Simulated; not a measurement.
**Geometry relaxation, with input and output: Mg$_{8}$NO$_{7}$ (charge −1) (part 1 of 2)**

- system: Mg$_{8}$NO$_{7}$ (defect cell, 16 atoms in the cell, total charge −1)
- method: DFT PBE, scalar-relativistic, plane waves, PAW, no spin polarisation

The structure derives from a Materials Project entry. It belongs to a series of runs on one base structure; here: N on a O site (b), charge -1, atoms relaxed at the host's cell.

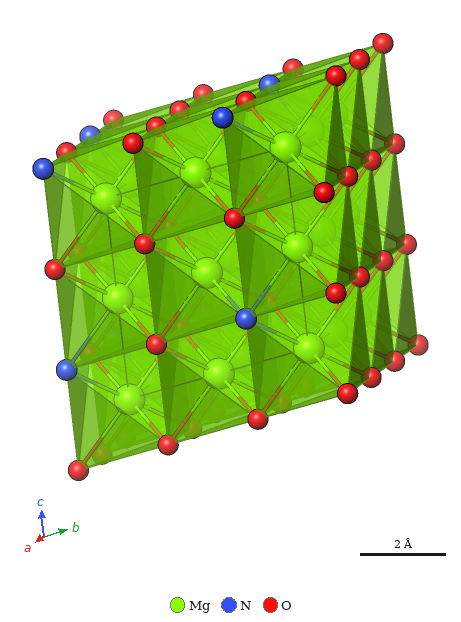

*The input geometry (polyhedral view of the cell of the calculation, seen slightly off an axis; polyhedra are completed across the faces of the cell).*

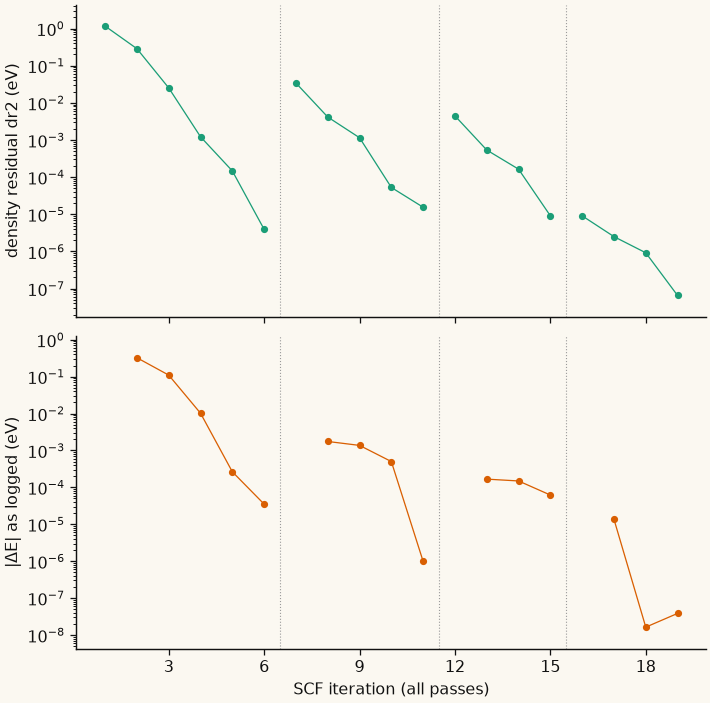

*Convergence of the self-consistent field: density residual dr2 and size of the energy change against the SCF iteration. The dotted lines part the SCF passes of the relaxation: geometry steps, rejected trials and re-solves on a re-selected basis.*

The passes take 6, 5, 4 and 4 iterations.

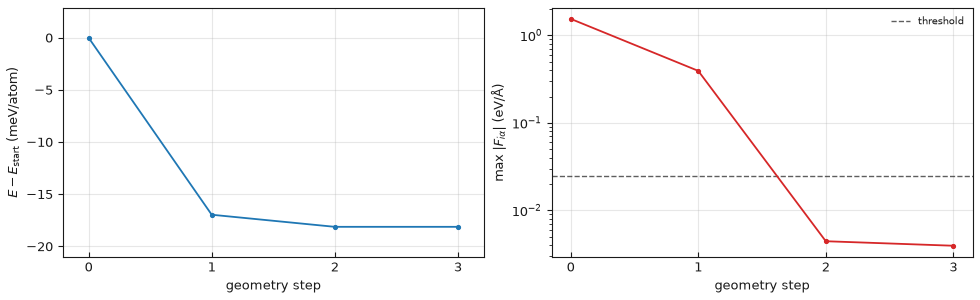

*Progress of the relaxation, step by step (the first geometry is step 0 here and step 1 in the log).*

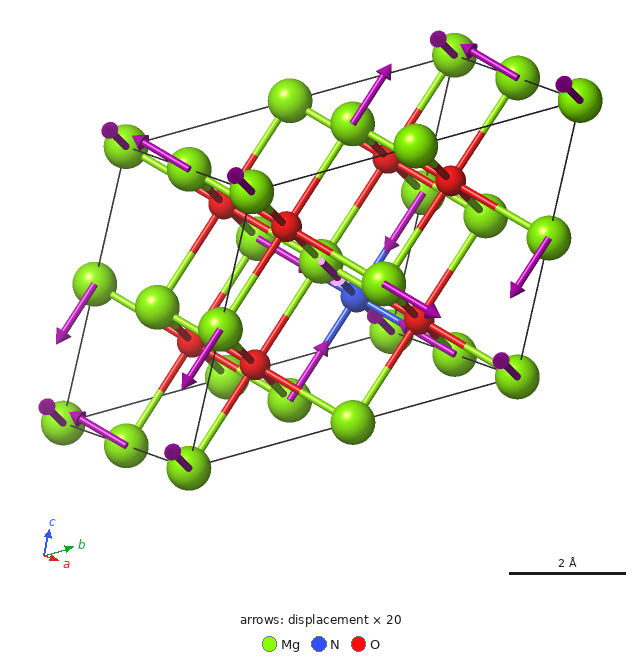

*The starting structure with the displacements as pink arrows, magnified 20 times (ball-and-stick view of the cell of the calculation, seen slightly off an axis).*

Over 3 geometry steps the energy falls by 18.1 meV per atom. The largest force component goes from 1.5 to 0.0039 eV/Å. The largest moves, 0.062 Å, are those of Mg1, Mg2, Mg4, Mg5, Mg7 and Mg8. O and N stay in place. The cell stays as it was. Distances before and after: Mg1–N9 2.138 → 2.075 Å, Mg1–O16 2.116 → 2.178 Å. Among the angles that change: Mg1–O10–Mg2 89.4° → 92.8°, Mg1–O10–Mg7 90.6° → 87.2°, O10–Mg7–O15 179.4° → 177.2°. (Atoms are counted from 1 in the order of the input.)

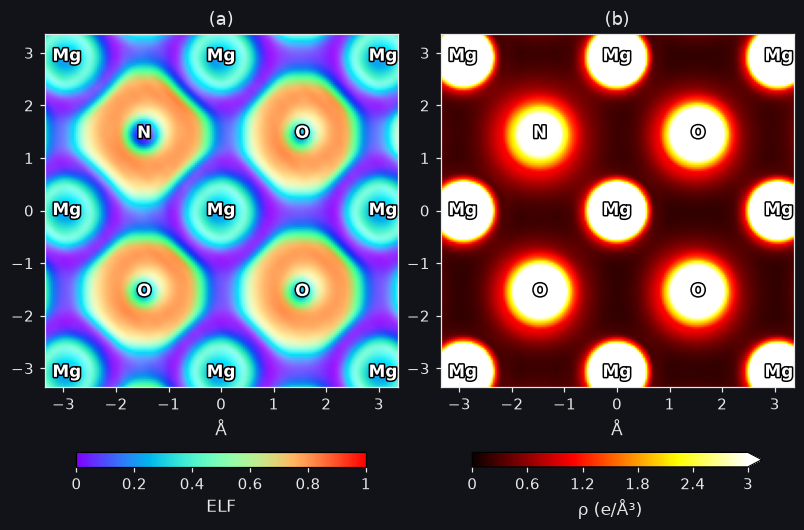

*(a) electron localisation function; (b) valence charge density (pseudo) on the (101) plane of the calculation cell.*

Mg–N (2.08 Å): the density is about 0.43 e/Å³ at the midpoint; the ELF is about 0.45 at the midpoint. Mg–O (2.13 Å): ρ at the midpoint is about 0.32 e/Å³; the ELF is about 0.30 at the midpoint, as expected for ionic bonding with no shared pair. Away from the nuclei the density in this plane falls to 0.11 e/Å³ at its lowest. In a PAW calculation such maps are meaningful between the atoms, not at the nuclei.

These pictures come from the run below.

**Input**
```yaml
crystal:
  lattice:
    - [0.0, 4.2535896556, -4.2535896556]
    - [4.2535896556, 4.2535896556, 0.0]
    - [4.2535896556, 0.0, -4.2535896556]
  atoms:
    - { symbol: Mg, position: [-0.0012733283, 0.0012733283, 0.5012733283] }
    - { symbol: Mg, position: [-0.0012733283, 0.4987266717, 0.5012733283] }
    - { symbol: Mg, position: [0.5, 0.0, 0.5] }
    - { symbol: Mg, position: [0.5012733283, 0.4987266717, 0.5012733283] }
    - { symbol: Mg, position: [-0.0012733283, 0.0012733283, 0.9987266717] }
    - { symbol: Mg, position: [0.0, 0.5, 1.0] }
    - { symbol: Mg, position: [0.5012733283, 0.0012733283, 0.9987266717] }
    - { symbol: Mg, position: [0.5012733283, 0.4987266717, 0.9987266717] }
    - { symbol: "N", position: [0.25, 0.75, 0.25] }
    - { symbol: O, position: [0.25, 0.25, 0.25] }
    - { symbol: O, position: [0.75, 0.75, 0.25] }
    - { symbol: O, position: [0.75, 0.25, 0.25] }
    - { symbol: O, position: [0.25, 0.75, 0.75] }
    - { symbol: O, position: [0.25, 0.25, 0.75] }
    - { symbol: O, position: [0.75, 0.75, 0.75] }
    - { symbol: O, position: [0.75, 0.25, 0.75] }
  host:
    lattice:
      - [0.0, 2.1267948278, 2.1267948278]
      - [2.1267948278, 0.0, 2.1267948278]
      - [2.1267948278, 2.1267948278, 0.0]
    atoms:
      - { symbol: Mg, position: [0.0, 0.0, 0.0] }
      - { symbol: O, position: [0.5, 0.5, 0.5] }
total_charge: -1
basis:
  ecutwfc: 420
  xc_grid: 2
kpoints:
  mp_grid: { grid: [2, 2, 2], shift: [0.0, 0.0, 0.0] }
hamiltonian:
  xc: pbe
scf:
  occupations: { method: gaussian, width: 0.01 }
output:
  forces: true
  stress: false
  eigenvalues: true
  charged_corrections:
    defect_position: [0.25, 0.75, 0.25]
    epsilon: [[11.1915, 0.0, 0.0], [0.0, 11.1915, 0.0], [0.0, 0.0, 11.1915]]
  write_density: true
  write_potential: true
  elf: true
  volumetric_format: npy
relax:
  adjacent_minimum: "off"
  f_tol: 0.025
  max_steps: 45
```

Run as:
```bash
dft run input.yaml --threads 4 --pin off --max-ram 10240MiB --backend cpu --events-out ev --progress --plain --runs-dir out
```

**Log**
```
Engine: dft, x86_64-unknown-linux-gnu
Pseudopotentials: kind: paw
Pseudopotential: Mg, paw, valence charge 10, recommended cutoff 420 eV (normal), Mg.paw
Pseudopotential: N, paw, valence charge 5, recommended cutoff 420 eV (normal), N.paw
Pseudopotential: O, paw, valence charge 6, recommended cutoff 420 eV (normal), O.paw
Functional definition: PBE
  parameter kappa = 0.804
  parameter beta = 0.06672455060314922
  exchange = pbe_x(kappa = kappa, mu = beta*pi^2/3)
  correlation = pbe_c(beta = beta)
Crystal: 16 atoms, lattice volume = 153.921 Å³
Basis set: ecut = 420 eV, 2975 PW (Γ), exchange–correlation on 90×90×90 points (8 copies of the dense FFT grid, shifted against one another)
Bands: 80, of which v1, the nominal top of the filled ones, is band 64 counted from 1 (63 counted from 0)
Symmetry: 48 space group operations
Space group: Fm-3m (ITA 225), of the structure as read, at distance tolerance 5.4e-5 Å
k-points: 3 of 8
Non-local potential: Mg, projectors of the file, l = 0: 3, l = 1: 2, l = 2: 1
Non-local potential: N, projectors of the file, l = 0: 2, l = 1: 2, l = 2: 1
Non-local potential: O, projectors of the file, l = 0: 2, l = 1: 2, l = 2: 1
PAW form: soft (Blöchl's): semilocal exchange-correlation on the pseudo side does not see the compensation charge
PAW one-centre angular grid: Mg, 110 points (default); XC on 64 Gauss nodes
PAW one-centre angular grid: N, 110 points (default); XC on 64 Gauss nodes
PAW one-centre angular grid: O, 110 points (default); XC on 64 Gauss nodes
Initial density: superposition of atomic densities (neutral atoms scaled as one to the charged cell's electrons: chi_scale 0, normalization atom), corrected by the library's trained network
Initial wavefunctions: pseudopotential atomic-orbital guess
Functional: x = pbe(κ = 0.804, μ = 0.2195149727645171), c = pbe(β = 0.06672455060314922)
SCF iter   1: F=—  HF=-19757.367619 eV  |F-HF|=—  |Δ(HF+E_count)|=         —  Δρ=2.72e-2  dr2=1.16e0  ethr=1.77e-3  ⟨swp⟩=6.3  Hψ=1042  notcnv=0
preconditioner: auto → Resta (q_TF=auto, 2.646 Å⁻¹)  ε∞=3.4  [insulator: Δε(μ)=3.228 eV  Ē_g=15.441 eV  σ=0.010 eV  W_gap=1.00  n_scr=58 (ndim 8)  ℏωp=23.9 eV  f_vac=0.000  D(μ)=0.00/eV (n_scr^D=0)  ε∞_Penn≈3.4]
SCF iter   2: F=—  HF=-19757.042980 eV  |F-HF|=—  |Δ(HF+E_count)|=   3.25e-1  Δρ=1.17e-2  dr2=2.86e-1  ethr=9.07e-4  ⟨swp⟩=2.0  Hψ=301  notcnv=0  defer=30
SCF iter   3: F=—  HF=-19756.933263 eV  |F-HF|=—  |Δ(HF+E_count)|=   1.10e-1  Δρ=2.91e-3  dr2=2.52e-2  ethr=2.23e-4  ⟨swp⟩=2.3  Hψ=283  notcnv=0  defer=31
SCF iter   4: F=—  HF=-19756.923022 eV  |F-HF|=—  |Δ(HF+E_count)|=   1.02e-2  Δρ=8.76e-4  dr2=1.22e-3  ethr=1.97e-5  ⟨swp⟩=2.7  Hψ=442  notcnv=0  defer=31
SCF iter   5: F=—  HF=-19756.922758 eV  |F-HF|=—  |Δ(HF+E_count)|=   2.64e-4  Δρ=2.51e-4  dr2=1.47e-4  ethr=9.54e-7  ⟨swp⟩=2.7  Hψ=403  notcnv=0  defer=31
SCF iter   6: F=-19756.922721 eV  HF=-19756.922723 eV  |F-HF|=1.34e-6  |Δ(HF+E_count)|=   3.51e-5  Δρ=5.56e-5  dr2=3.94e-6  ethr=1.22e-8  ⟨swp⟩=15.0  Hψ=2186  notcnv=0
SCF 1 converged in 6 iterations: F = -19756.922721 eV  dr2 = 3.94e-6
  greatest PAW one-centre occupation: 1.000 electrons in one spin orbital (limit 2), on the Mg atom at site 6 (counted from 0), in its partial waves of l = 0
relax step   1: F+E_penalty+E_count = -19756.92272128 eV  Δ(F+E_penalty+E_count) = +0.000e0 eV  max|allowed force component| = 1.544e0 eV/Å  Δτ_max = 0.0000 Å  (6 SCF iters, dr2 threshold 1.56e-5 eV, accepted)
Initial density: handed on by an earlier stage of this run
Initial wavefunctions: those handed on with the density
iter 1 solved again at ethr=2.63e-5 eV; its pass at ethr=3.10e-3 eV (dr2=3.37e-2 eV) is discarded
SCF iter   1: F=—  HF=-19757.194051 eV  |F-HF|=—  |Δ(HF+E_count)|=         —  Δρ=6.31e-3  dr2=3.41e-2  ethr=2.63e-5  ⟨swp⟩=1.7  Hψ=769  notcnv=0  defer=31
preconditioner: auto → Resta (q_TF=auto, 2.646 Å⁻¹)  ε∞=3.4  [insulator: Δε(μ)=2.908 eV  Ē_g=15.393 eV  σ=0.010 eV  W_gap=1.00  n_scr=58 (ndim 8)  ℏωp=23.9 eV  f_vac=0.000  D(μ)=0.00/eV (n_scr^D=0)  ε∞_Penn≈3.4]
SCF iter   2: F=—  HF=-19757.192298 eV  |F-HF|=—  |Δ(HF+E_count)|=   1.75e-3  Δρ=2.75e-3  dr2=4.15e-3  ethr=2.63e-5  ⟨swp⟩=2.7  Hψ=304  notcnv=0  defer=31
SCF iter   3: F=—  HF=-19757.193672 eV  |F-HF|=—  |Δ(HF+E_count)|=   1.37e-3  Δρ=1.29e-3  dr2=1.15e-3  ethr=3.24e-6  ⟨swp⟩=2.0  Hψ=272  notcnv=0  defer=31
SCF iter   4: F=—  HF=-19757.194171 eV  |F-HF|=—  |Δ(HF+E_count)|=   5.00e-4  Δρ=1.82e-4  dr2=5.28e-5  ethr=9.02e-7  ⟨swp⟩=2.0  Hψ=311  notcnv=0  defer=31
SCF iter   5: F=-19757.194163 eV  HF=-19757.194172 eV  |F-HF|=9.32e-6  |Δ(HF+E_count)|=   9.84e-7  Δρ=9.93e-5  dr2=1.55e-5  ethr=4.13e-8  ⟨swp⟩=14.3  Hψ=2190  notcnv=0
SCF 2 converged in 5 iterations: F = -19757.194163 eV  dr2 = 1.55e-5
  greatest PAW one-centre occupation: 1.000 electrons in one spin orbital (limit 2), on the Mg atom at site 7 (counted from 0), in its partial waves of l = 0
relax step   2: F+E_penalty+E_count = -19757.19416297 eV  Δ(F+E_penalty+E_count) = -2.714e-1 eV  max|allowed force component| = 3.928e-1 eV/Å  Δτ_max = 0.0466 Å  (5 SCF iters, dr2 threshold 1.00e-4 eV, accepted)
SCF iter   1: F=—  HF=-19757.212678 eV  |F-HF|=—  |Δ(HF+E_count)|=         —  Δρ=2.19e-3  dr2=4.46e-3  ethr=3.07e-5  ⟨swp⟩=3.7  Hψ=452  notcnv=0  defer=31
preconditioner: auto → Resta (q_TF=auto, 2.646 Å⁻¹)  ε∞=3.4  [insulator: Δε(μ)=3.024 eV  Ē_g=15.392 eV  σ=0.010 eV  W_gap=1.00  n_scr=58 (ndim 8)  ℏωp=23.9 eV  f_vac=0.000  D(μ)=0.00/eV (n_scr^D=0)  ε∞_Penn≈3.4]
SCF iter   2: F=—  HF=-19757.212511 eV  |F-HF|=—  |Δ(HF+E_count)|=   1.67e-4  Δρ=9.45e-4  dr2=5.37e-4  ethr=3.48e-6  ⟨swp⟩=2.0  Hψ=364  notcnv=0  defer=31
SCF iter   3: F=—  HF=-19757.212660 eV  |F-HF|=—  |Δ(HF+E_count)|=   1.49e-4  Δρ=4.64e-4  dr2=1.64e-4  ethr=4.20e-7  ⟨swp⟩=2.0  Hψ=247  notcnv=0  defer=31
SCF iter   4: F=-19757.212718 eV  HF=-19757.212722 eV  |F-HF|=4.17e-6  |Δ(HF+E_count)|=   6.19e-5  Δρ=7.87e-5  dr2=9.12e-6  ethr=7.53e-9  ⟨swp⟩=13.7  Hψ=1843  notcnv=0
SCF 3 converged in 4 iterations: F = -19757.212718 eV  dr2 = 9.12e-6
  greatest PAW one-centre occupation: 1.000 electrons in one spin orbital (limit 2), on the Mg atom at site 3 (counted from 0), in its partial waves of l = 0
relax step   3: F+E_penalty+E_count = -19757.21271770 eV  Δ(F+E_penalty+E_count) = -1.855e-2 eV  max|allowed force component| = 4.439e-3 eV/Å  Δτ_max = 0.0159 Å  (4 SCF iters, dr2 threshold 9.64e-6 eV, accepted)
iter 1 solved again at ethr=7.11e-9 eV; its pass at ethr=3.10e-3 eV (dr2=9.10e-6 eV) is discarded
```

Timing: the PBE relaxation behind this (16 atoms in its input) took 11 s of wall time on 4 threads of Intel Xeon at 2.5 GHz (Skylake/Cascade Lake), with a peak memory of 0.49 GiB. The machine was shared with other jobs. The program was a development build.
